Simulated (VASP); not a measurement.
# MnB: electron bands by spin

MnB (space group Pnma, No. 62), with a = 5.485 Å, b = 2.955 Å and c = 4.101 Å. An r²SCAN calculation by VASP (4 × 7 × 5 k-points). The cell of 8 atoms carries a moment of 8.36 μB. Zero is the Fermi level, the same for both spins.

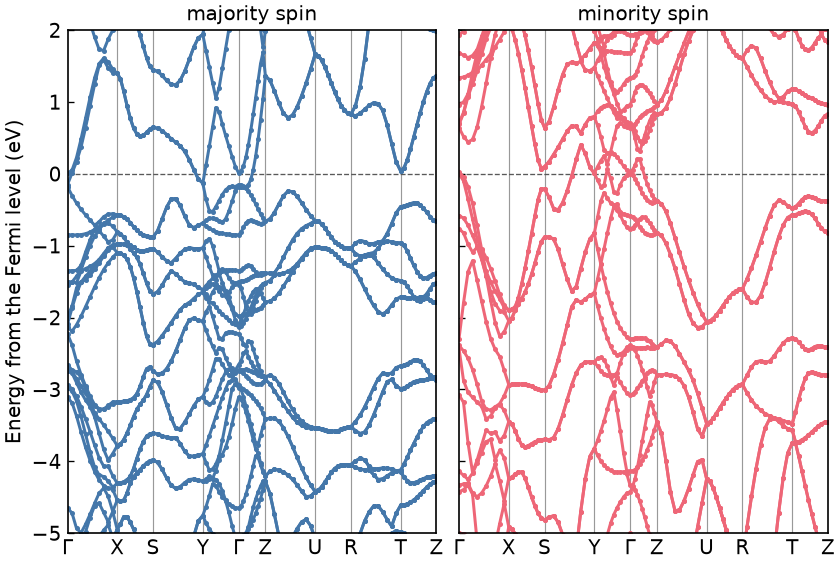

Two majority bands cross the Fermi level. Two minority bands cross the Fermi level. The bands are those of this one magnetic state; whether another order of the moments lies lower isn't tested here.

Run time: 14 min on 4 MPI ranks of AMD EPYC 7R43 (Zen 3), shared host (VASP, SCF and bands, r2SCAN, spin-polarised, MnB, 8 atoms, k-mesh 4×7×5, cutoff 420 eV).
